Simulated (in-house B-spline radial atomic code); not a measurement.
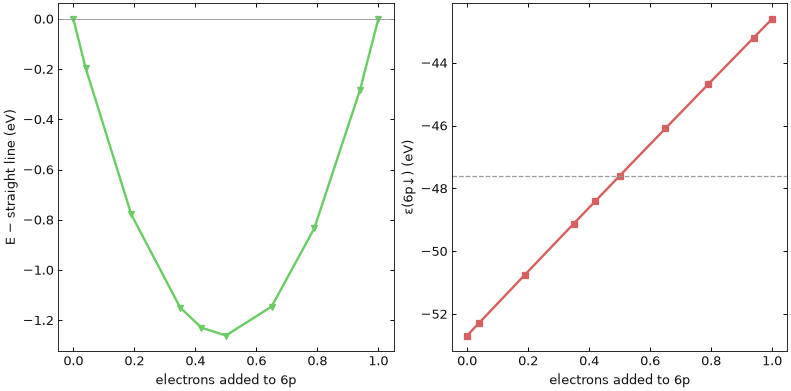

The calculation used an in-house B-spline radial code at this level: scalar-relativistic (spin-free one-electron X2C) B3LYP, spin-polarised, spherical fractional occupations, Fermi nucleus, basis-set limit. The occupation of the 6p shell is varied from Ac⁴⁺ ([Xe] 4f14 5d10 6s2 6p5 (high spin)) to Ac³⁺ ([Rn]), with spherical fractional occupations. The plot shows the total energy less the straight line between the end points, and the eigenvalue of 6p↓ (the dashed line is minus the energy to take the whole electron out).

Describe the curve.

Answer. The curve is convex (below the straight line), with the largest deviation among the points computed, −1.26 eV, at 0.5. The end points differ by 47.6 eV, the energy to take the electron out. The eigenvalue, which is the slope of the energy (Janak's theorem), moves from −52.7 eV at 0 to −42.6 eV at 1; for a straight line it would stay constant, and a parabola would sag by an eighth of this change, scaled to a whole electron, 1.26 eV. Convexity is the mark of the delocalisation error, which puts fractional charges too low; for p, d and f shells the spherical spreading of the fraction adds to it. Exact exchange at spherical fractional occupations leaves self-interaction in partly filled shells, which adds to the curvature.

Run times: 10 timed runs behind this took 0.35 to 0.51 s of wall time each (median 0.36 s), on one thread (processor not recorded).
